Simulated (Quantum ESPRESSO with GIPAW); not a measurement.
# ¹⁵N powder pattern of CH₄N₂O at rest

CH₄N₂O (space group P4/nmm, No. 129). Shieldings were computed by the GIPAW method with PBEsol in Quantum ESPRESSO, after the atoms had been relaxed in the given cell. The plot shows what one of the N sites, N(2), would give in a powder that doesn't spin, from the shielding tensor alone; couplings to other nuclei are left out, and 3.1 ppm of broadening is added. No reference line is used, so all values count from the isotropic shift.

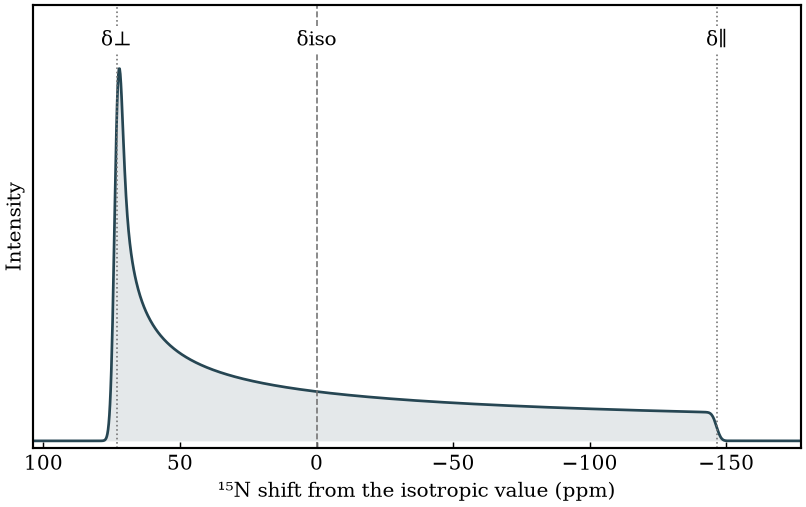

N(2) has one C at 1.21 Å. Two of the three principal shifts coincide, so the pattern has one high edge at δ⊥ = 73.2 ppm, where the field lies across the unique axis, and runs out at δ∥ = −146.5 ppm, where it lies along it. Far more crystallites have the axis across the field than along it, which is why the edge at δ⊥ is the high one. The span is 219.7 ppm. Fast spinning at the magic angle would gather all this into one line at zero, the mean of the three. The most shielded direction (δ₃₃) points along the short bond to C. NMR of CH₄N₂O has been measured on another structure (P4̄2₁m).

Wall times in the study that this comes from, which may hold more runs than are used here (PBEsol, H4CN2O, 16 atoms, k-mesh 4×4×3, cutoff 55 Ry), all on 4 MPI ranks of Arm Neoverse V2, shared host:

| program | run | wall time |
| --- | --- | --- |
| Quantum ESPRESSO's pw.x | SCF | 20 s |
| Quantum ESPRESSO's gipaw.x | NMR shieldings | 1.8 min |

Each time is that of one step. Some steps read the files of earlier runs, which need not all be listed here.

[This study's Quantum ESPRESSO runs used a patched development version (8.0dev).]
